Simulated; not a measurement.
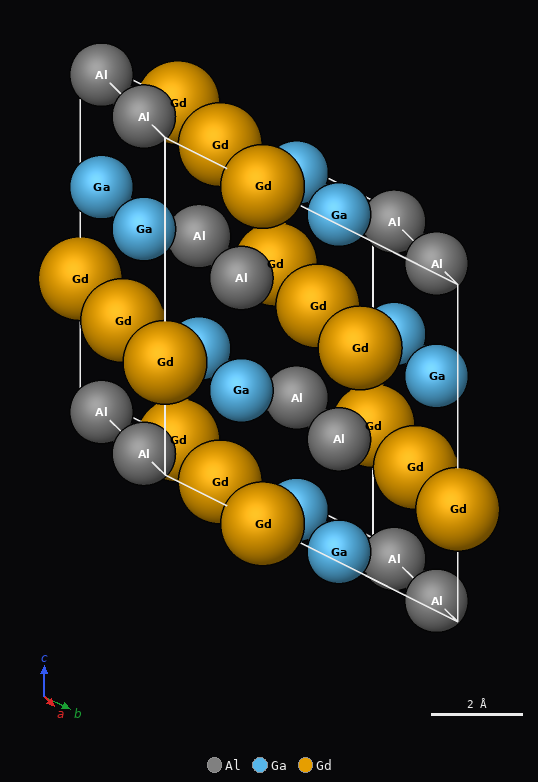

**Figure 1.** The structure (spheres-only view of the cell of the calculation, seen slightly off an axis). An atom can appear more than once, as a periodic image.

## Run report: GdAlGa, single-point calculation (part 1 of 2)

The run: single-point calculation of GdAlGa (18 atoms in the cell). Method and program: DFT PBEsol, scalar-relativistic, plane waves, PAW, spin-polarised.

The structure derives from a Materials Project entry. It belongs to a series of runs on one base structure; here: the perfect crystal in a cell of 18 atoms. Figures and captions count atoms from 1; the log counts them from 0 in places.

### The program's output
```
Gd: projections on atomic orbitals take those of the free atom [Kr 4d10] 4f7 5s2 5p6 5d1 6s2, of charge +0.00 (hamiltonian.pseudopotentials.projection_atoms); the dataset's partial waves leave at most 2.5e-4 of an orbital's norm unspanned inside its sphere
Engine: dft, aarch64-unknown-linux-gnu
Pseudopotentials: kind: paw
Pseudopotential: Al, paw, valence charge 3, recommended cutoff 420 eV (normal), Al.paw
Pseudopotential: Ga, paw, valence charge 13, recommended cutoff 420 eV (normal), Ga.paw
Pseudopotential: Gd, paw, valence charge 18, recommended cutoff 420 eV (normal), Gd.paw
Functional definition: PBEsol
  exchange = pbesol_x
  correlation = pbesol_c
Crystal: 18 atoms, lattice volume = 362.421 Å³
Basis set: ecut = 420 eV, 7037 PW (Γ), exchange–correlation on 96×108×108 points (8 copies of the dense FFT grid, shifted against one another)
Bands: 151, of which v1, the nominal top of the filled ones, is band 102 counted from 1 (101 counted from 0)
Symmetry: 72 space group operations
Space group: P-6m2 (ITA 187), of the structure as read, at distance tolerance 7.1e-5 Å
Magnetic group: BNS 187.209 (UNI 1439), of the structure as read, at distance tolerance 7.1e-5 Å
k-points: 6 of 27 (time reversal used)
Non-local potential: Al, projectors of the file, l = 0: 2, l = 1: 2, l = 2: 1
Non-local potential: Ga, projectors of the file, l = 0: 2, l = 1: 2, l = 2: 3, l = 3: 1
Non-local potential: Gd, projectors of the file, l = 0: 3, l = 1: 2, l = 2: 2, l = 3: 3
PAW form: soft (Blöchl's): semilocal exchange-correlation on the pseudo side does not see the compensation charge
PAW frozen core: Al, regenerated for the run's functional, and the local potential with it (the file was generated under x = pbe(κ = 0.804, μ = 0.2195149727645171), c = pbe(β = 0.06672455060314922))
PAW frozen core: Ga, regenerated for the run's functional, and the local potential with it (the file was generated under x = pbe(κ = 0.804, μ = 0.2195149727645171), c = pbe(β = 0.06672455060314922))
PAW frozen core: Gd, regenerated for the run's functional, and the local potential with it (the file was generated under x = pbe(κ = 0.804, μ = 0.2195149727645171), c = pbe(β = 0.06672455060314922))
PAW one-centre angular grid: Al, 110 points (default); XC on 64 Gauss nodes
PAW one-centre angular grid: Ga, 590 points (default); XC on 64 Gauss nodes
PAW one-centre angular grid: Gd, 590 points (default); XC on 64 Gauss nodes
Initial density: superposition of atomic densities (chi_scale 0.1, normalization cell)
Starting moments: Σ|m| = 46.14 μB on 6 of 18 sites
Initial wavefunctions: pseudopotential atomic-orbital guess
Functional: x = pbesol(κ = 0.804, μ = 0.12345679012345678), c = pbesol(β = 0.046)
SCF iter   1: F=—  HF=-80972.320795 eV  |F-HF|=—  |Δ(HF+E_count)|=         —  Δρ=2.03e-1 (↑1.50e-1 ↓2.03e-1)  dr2=1.34e1  dr2_m=1.03e2  M=45.372 μB ∫|m|=45.947 μB  β_m=1.00  ethr=3.10e-3  ⟨swp⟩=6.2  Hψ=7218  notcnv=0  defer=7
preconditioner: auto → Kerker (q_TF=auto, 2.479 Å⁻¹)  [metal: Δε(μ)=0.018 eV  Ē_g=11.935 eV  σ=0.050 eV  W_gap=0.20  n_scr=82 (ndim 8)  ℏωp=27.0 eV  f_vac=0.000  D(μ)=13.13/eV (n_scr^D=94)]
spin=Collinear: Kerker preconditioning applied to the charge; magnetization (m = ρ↑ − ρ↓) channel mixes plain (no charge-response kernel on spin).
SCF iter   2: F=—  HF=-80953.911601 eV  |F-HF|=—  |Δ(HF+E_count)|=    1.84e1  Δρ=2.19e-2 (↑1.33e-2 ↓2.19e-2)  dr2=1.96e0  dr2_m=6.20e-1  M=43.073 μB ∫|m|=43.827 μB  β_m=0.30  ethr=3.10e-3  ⟨swp⟩=2.8  Hψ=3977  notcnv=0  defer=253
SCF iter   3: F=—  HF=-80971.026866 eV  |F-HF|=—  |Δ(HF+E_count)|=    1.71e1  Δρ=1.92e-2 (↑8.66e-3 ↓1.92e-2)  dr2=1.66e0  dr2_m=3.70e-1  M=43.343 μB ∫|m|=44.050 μB  β_m=0.30  ethr=9.60e-4  ⟨swp⟩=2.8  Hψ=2905  notcnv=0  defer=255
SCF iter   4: F=—  HF=-80978.367499 eV  |F-HF|=—  |Δ(HF+E_count)|=    7.34e0  Δρ=1.05e-2 (↑1.05e-2 ↓6.55e-3)  dr2=8.81e-2  dr2_m=2.21e-1  M=42.929 μB ∫|m|=43.652 μB  β_m=0.30  ethr=8.15e-4  ⟨swp⟩=2.9  Hψ=3416  notcnv=0  defer=254
SCF iter   5: F=—  HF=-80981.806947 eV  |F-HF|=—  |Δ(HF+E_count)|=    3.44e0  Δρ=8.14e-3 (↑8.14e-3 ↓4.89e-3)  dr2=2.72e-2  dr2_m=1.38e-1  M=42.902 μB ∫|m|=43.620 μB  β_m=0.30  ethr=4.32e-5  ⟨swp⟩=2.5  Hψ=3716  notcnv=0  defer=254
SCF iter   6: F=—  HF=-80983.458003 eV  |F-HF|=—  |Δ(HF+E_count)|=    1.65e0  Δρ=5.78e-3 (↑5.78e-3 ↓3.26e-3)  dr2=1.71e-2  dr2_m=6.64e-2  M=42.802 μB ∫|m|=43.525 μB  β_m=0.30  ethr=1.33e-5  ⟨swp⟩=2.5  Hψ=3237  notcnv=0  defer=254
Mixer restart at iter 6: flushing history
spin-set hold released at iteration 6 (site moments contracting): the magnetisation degrees of freedom join the quasi-Newton model from the next iteration; the mixer history was flushed
SCF iter   7: F=—  HF=-80984.267266 eV  |F-HF|=—  |Δ(HF+E_count)|=   8.09e-1  Δρ=4.12e-3 (↑4.12e-3 ↓2.88e-3)  dr2=4.56e-3  dr2_m=4.00e-2  M=42.800 μB ∫|m|=43.517 μB  β_m=0.65  ethr=8.37e-6  ⟨swp⟩=2.5  Hψ=3155  notcnv=0  defer=254
SCF iter   8: F=—  HF=-80985.094625 eV  |F-HF|=—  |Δ(HF+E_count)|=   8.27e-1  Δρ=6.59e-4 (↑4.65e-4 ↓6.59e-4)  dr2=2.30e-3  dr2_m=2.65e-4  M=42.664 μB ∫|m|=43.385 μB  β_m=0.63  ethr=2.24e-6  ⟨swp⟩=3.2  Hψ=3762  notcnv=0  defer=249
SCF iter   9: F=—  HF=-80985.092300 eV  |F-HF|=—  |Δ(HF+E_count)|=   2.32e-3  Δρ=8.53e-4 (↑5.61e-4 ↓8.53e-4)  dr2=7.40e-3  dr2_m=1.18e-4  M=42.709 μB ∫|m|=43.421 μB  β_m=0.57  ethr=1.13e-6  ⟨swp⟩=3.0  Hψ=3657  notcnv=0  defer=252
SCF iter  10: F=—  HF=-80985.090648 eV  |F-HF|=—  |Δ(HF+E_count)|=   1.65e-3  Δρ=2.08e-4 (↑1.57e-4 ↓2.08e-4)  dr2=4.98e-4  dr2_m=2.34e-5  M=42.673 μB ∫|m|=43.390 μB  β_m=0.69  ethr=1.13e-6  ⟨swp⟩=2.0  Hψ=3030  notcnv=0  defer=252
SCF iter  11: F=—  HF=-80985.090581 eV  |F-HF|=—  |Δ(HF+E_count)|=   6.62e-5  Δρ=8.76e-5 (↑8.76e-5 ↓8.34e-5)  dr2=9.15e-5  dr2_m=4.20e-6  M=42.659 μB ∫|m|=43.376 μB  β_m=0.60  ethr=2.44e-7  ⟨swp⟩=2.0  Hψ=2538  notcnv=0  defer=252
SCF iter  12: F=—  HF=-80985.090604 eV  |F-HF|=—  |Δ(HF+E_count)|=   2.29e-5  Δρ=5.23e-5 (↑3.43e-5 ↓5.23e-5)  dr2=1.49e-5  dr2_m=3.20e-6  M=42.653 μB ∫|m|=43.370 μB  β_m=0.80  ethr=4.48e-8  ⟨swp⟩=2.2  Hψ=2835  notcnv=0  defer=252
SCF iter  13: F=—  HF=-80985.090602 eV  |F-HF|=—  |Δ(HF+E_count)|=   2.48e-6  Δρ=1.09e-5 (↑1.06e-5 ↓1.09e-5)  dr2=1.13e-6  dr2_m=1.79e-7  M=42.649 μB ∫|m|=43.366 μB  β_m=0.89  ethr=7.30e-9  ⟨swp⟩=2.0  Hψ=2780  notcnv=0  defer=252
SCF iter  14: F=-80985.090602 eV  HF=-80985.090602 eV  |F-HF|=1.12e-8  |Δ(HF+E_count)|=   4.35e-7  Δρ=2.82e-6 (↑1.42e-6 ↓2.82e-6)  dr2=6.67e-8  dr2_m=5.40e-9  M=42.648 μB ∫|m|=43.365 μB  ethr=4.90e-11  ⟨swp⟩=15.5  Hψ=14598  notcnv=0
SCF 1 converged in 14 iterations: F = -80985.090602 eV  dr2 = 6.67e-8
  greatest PAW one-centre occupation: 0.998 electrons in one spin orbital (limit 2), on the Gd atom at site 17 (counted from 0), in its partial waves of l = 0
```

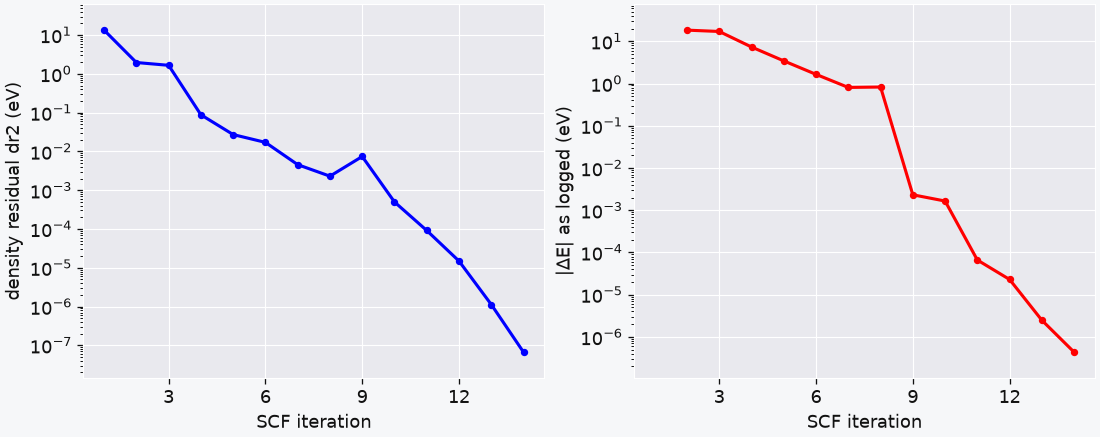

**Figure 2.** Convergence of the self-consistent field: density residual dr2 and size of the energy change against the SCF iteration. The residual comes down, with one marked jump up, by a factor of about 3, at step 9.

```
SCF converged after 14 iterations
Magnetization: 42.6477 μB (123.3239 up, 80.6761 down)
Absolute magnetization: 43.3461 μB (∫|ρ↑−ρ↓|, with the PAW one-centre terms)
Spin contamination: 0.1901 ħ² per cell (⟨S²⟩ above its minimum at these occupations)
Per-site moments (μB) at R_I (Å): [(-0.016497597626775436, 1.059461559272468), (-0.016497597626775235, 1.059461559272468), (-0.01649759762677413, 1.0594615592724683), (-0.016497597626774153, 1.0594615592724683), (-0.016497597626774465, 1.0594615592724679), (-0.016497597626774326, 1.0594615592724679), (-0.019878247577288927, 1.0594615592724679), (-0.01987824757728879, 1.0594615592724679), (-0.01987824757728898, 1.059461559272468), (-0.019878247577289218, 1.059461559272468), (-0.0198782475772883, 1.0594615592724683), (-0.019878247577288156, 1.0594615592724683), (7.020438725937706, 1.2848572102107783), (7.020438725937706, 1.2848572102107783), (7.020438725937706, 1.2848572102107783), (7.020438725937705, 1.2848572102107783), (7.020438725937705, 1.2848572102107783), (7.020438725937705, 1.2848572102107783)]
Free energy (F): -80985.090602 eV
Harris-Foulkes:  -80985.090602 eV  (|F-HF|=1.12e-8)
Internal energy: -80985.077937 eV  (E = F + TS)
E sigma→0 (E₀):  -80985.084269 eV
Entropy (-TS):   -0.012666 eV (-0.704 meV/atom)
Fermi energy:    11.739269 eV
--- Per-component energies (eV) ---
  E_band       = -122.926225
  E_kinetic    = 3273.870361
  E_local      = -24532.121250  (includes V_loc(G=0)·N_el)
  E_nonlocal   = 4348.507234
  E_hartree    = 10968.306802
  E_xc         = -2051.304742
  E_vxc        = -2056.107467  (∫ρ·V_xc dr)
  E_paw        = -52488.881781  (= ΣΔE_a)
  E_vpaw       = -3093.706078  (= ΣTr[D̂ρ^β])
  E_aug_tail   = -0.000660  (compensation charges beyond the density's cutoff)
  E_ewald      = -20512.713626
  E_core_change = 9.259726  (= ΣΔE_core)
  E_smearing   = -0.012666  (= −TS)
  E_closure    = -0.000000  (closes the sum)
  Σ components = -80985.090602   (vs F -80985.090602, Δ=0.00e0)
--- Forces (eV/Å), atoms counted from 1 ---
  atom   1  Al    -0.00000000    -0.00000000     0.00000000
  atom   2  Al    -0.00000000    -0.00000000     0.00000000
  atom   3  Al    -0.00000000    -0.00000000     0.00000000
  atom   4  Al    -0.00000000    -0.00000000     0.00000000
  atom   5  Al    -0.00000000    -0.00000000     0.00000000
  atom   6  Al    -0.00000000    -0.00000000     0.00000000
  atom   7  Ga     0.00000000     0.00000000     0.00000000
  atom   8  Ga     0.00000000     0.00000000     0.00000000
  atom   9  Ga     0.00000000     0.00000000     0.00000000
  atom  10  Ga     0.00000000     0.00000000     0.00000000
  atom  11  Ga     0.00000000     0.00000000     0.00000000
  atom  12  Ga     0.00000000     0.00000000     0.00000000
  atom  13  Gd     0.00000000     0.00000000    -0.00000000
  atom  14  Gd     0.00000000    -0.00000000    -0.00000000
  atom  15  Gd     0.00000000    -0.00000000    -0.00000000
  atom  16  Gd     0.00000000    -0.00000000    -0.00000000
  atom  17  Gd     0.00000000    -0.00000000    -0.00000000
  atom  18  Gd     0.00000000    -0.00000000    -0.00000000
  max |Σ_I F_I| component: 5.30e-17 eV/Å
--- Stress (GPa, compression-positive) ---
       -0.282506       0.000000      -0.000000
        0.000000      -0.282506      -0.000000
       -0.000000      -0.000000       1.112010
  P = ⅓ Tr σ = 0.1823 GPa (1.823 kbar)
--- Band table (eV; the first three rows and the last of 12) ---
  k-point 0 ↑: bands = ["-32.9695", "-32.9665", "-32.9665", "-32.9400", "-32.9374", "-32.9374", "-10.7123", "-10.6820", "-10.6820", "-10.5053", "-10.5053", "-10.5029", "-10.5029", "-10.4362", "-10.4362", "-10.4319", "-10.4319", "-10.4275", "-10.4275", "-10.3739", "-10.3739", "-10.1905", "-10.1830", "-10.1830", "-2.8663", "-2.8604", "-2.8604", "-2.8594", "-2.8594", "-2.8528", "-2.8528", "-2.8515", "-2.8515", "-2.8493", "-2.8493", "-2.8485", "-2.8485", "-2.8419", "-2.8419", "-2.8360", "-2.8360", "-2.8339", "-2.8339", "-2.8243", "-2.8243", "-2.8191", "-2.8191", "-2.8146", "-2.8146", "-2.8068", "-2.8068", "-2.8022", "-2.7938", "-2.7938", "2.3390", "4.5486", "4.8634", "4.8634", "5.4054", "5.4054", "5.9827", "5.9827", "6.3943", "6.3943", "7.2287", "7.2287", "7.2309", "7.3814", "7.3814", "7.3992", "7.4274", "7.4274", "7.4308", "7.4308", "7.4352", "7.4424", "7.4424", "7.4490", "7.4490", "7.4514", "7.4514", "7.4572", "7.4642", "7.4642", "7.4644", "7.4644", "7.4650", "7.4650", "7.4730", "7.4730", "7.4778", "7.4778", "7.4821", "7.4835", "7.4835", "7.4845", "7.4906", "7.4906", "7.4910", "7.5053", "7.5053", "7.5053", "7.5053", "7.5194", "7.5194", "7.5206", "7.5206", "7.6391", "7.6391", "9.6479", "9.6479", "9.9910", "9.9910", "9.9980", "9.9980", "10.1268", "10.1268", "11.0271", "11.0294", "11.0294", "11.8820", "12.4425", "12.4425", "12.6895", "12.6895", "12.7037", "12.7037", "13.1839", "13.1839", "13.4039", "13.4039", "13.4883", "13.4883", "13.5341", "13.5341", "13.5461", "13.5461", "14.2804", "14.3423", "14.5151", "14.5151", "14.6159", "14.6159", "15.0877", "15.2179", "15.2179", "15.6674", "15.6674", "15.9520", "15.9520", "16.3651"]
  k-point 1 ↑: bands = ["-32.9687", "-32.9671", "-32.9668", "-32.9393", "-32.9379", "-32.9376", "-10.7035", "-10.6881", "-10.6846", "-10.5317", "-10.5126", "-10.4685", "-10.4678", "-10.4647", "-10.4493", "-10.4441", "-10.4345", "-10.4025", "-10.4004", "-10.3986", "-10.3815", "-10.1883", "-10.1845", "-10.1836", "-2.8674", "-2.8629", "-2.8613", "-2.8586", "-2.8548", "-2.8545", "-2.8543", "-2.8526", "-2.8523", "-2.8488", "-2.8462", "-2.8439", "-2.8434", "-2.8420", "-2.8411", "-2.8405", "-2.8403", "-2.8365", "-2.8313", "-2.8264", "-2.8255", "-2.8176", "-2.8173", "-2.8154", "-2.8129", "-2.8090", "-2.8089", "-2.7991", "-2.7949", "-2.7940", "2.7745", "3.9341", "4.5876", "4.6518", "4.9927", "5.0820", "5.5964", "6.5187", "6.9771", "7.1010", "7.3503", "7.3654", "7.3870", "7.3940", "7.3966", "7.4204", "7.4286", "7.4320", "7.4334", "7.4375", "7.4396", "7.4396", "7.4428", "7.4443", "7.4443", "7.4461", "7.4518", "7.4545", "7.4565", "7.4579", "7.4600", "7.4619", "7.4648", "7.4668", "7.4690", "7.4704", "7.4724", "7.4741", "7.4747", "7.4808", "7.4823", "7.4983", "7.4993", "7.5007", "7.5014", "7.5143", "7.5150", "7.5164", "7.5182", "7.5194", "7.7754", "7.7789", "7.8216", "8.2084", "8.6186", "8.9615", "9.0511", "9.4605", "9.5421", "9.6036", "9.7128", "9.8820", "10.1033", "10.2454", "10.4831", "10.9482", "11.2211", "11.5754", "11.6371", "12.5741", "12.7702", "12.9576", "13.1698", "13.4379", "13.4918", "13.5061", "13.5386", "13.8633", "13.9258", "14.0316", "14.0456", "14.0565", "14.0791", "14.3153", "14.3881", "14.4873", "14.5678", "14.6013", "15.0307", "15.1202", "15.2307", "16.5131", "16.5691", "16.6418", "16.7755", "16.8699", "16.9277"]
```

Time and hardware: the PBEsol single point behind this (18 atoms in its input) needed 18 s on 8 threads of Arm Neoverse V2, with a peak memory of 2.3 GiB. Command: `dft run input.yaml --threads 8 --pin off --max-ram 14336MiB --backend cpu --events-out ev --progress --plain --runs-dir out`. The host was shared with other jobs. The program was a development build.
